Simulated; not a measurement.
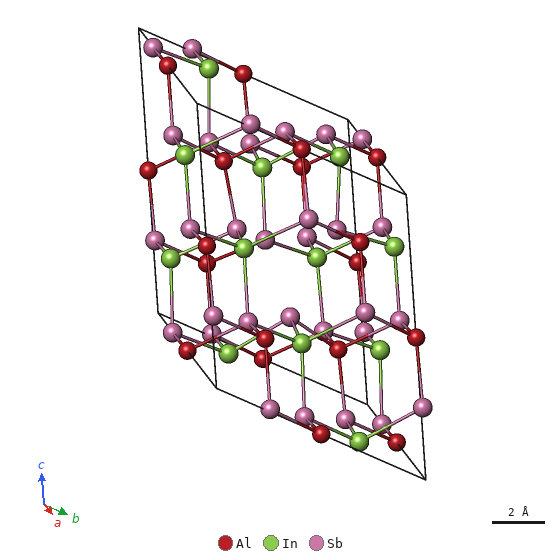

This ball-and-stick model is shown slightly off an axis. The supercell is drawn as a box. The host is AlInSb₂, in a cell of 32 sites, and the cell carries a charge of -2.

> How does this supercell depart from the perfect host?

An aluminium vacancy. Around the empty site lie four Sb at about 2.5 Å.

All computed values are from DFT PBE, scalar-relativistic, plane waves, PAW. Settings: an energy cutoff of 420 eV, a 2×2×2 k-point grid, Gaussian smearing of 0.02 eV, collinear spins.

> Is a magnetic moment found?

Yes, 1.0 μB in the cell.

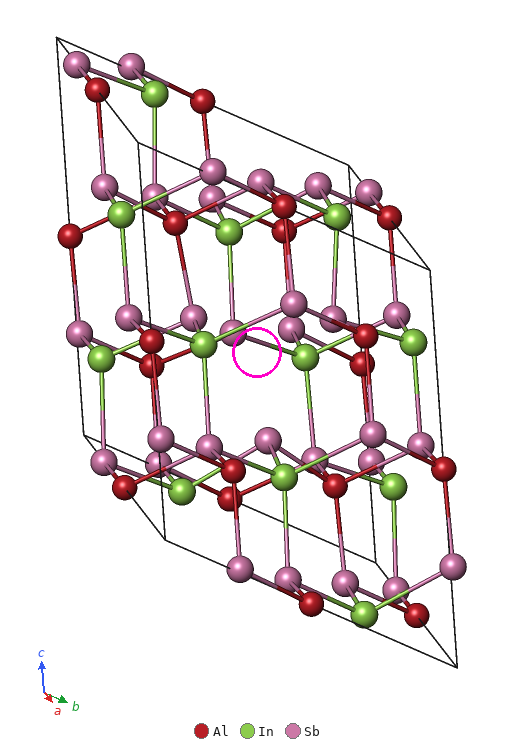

The same cell with a ring at the defect's site.

The atoms were relaxed in the host's cell with DFT PBE, scalar-relativistic, plane waves, PAW.

Cost: the PBE relaxation behind this (31 atoms in its input) needed 4 min of wall time on 4 threads of Intel Xeon Platinum 8259CL (Skylake/Cascade Lake), with a peak memory of 4.7 GiB. The machine was shared with other jobs. The program was a development build.
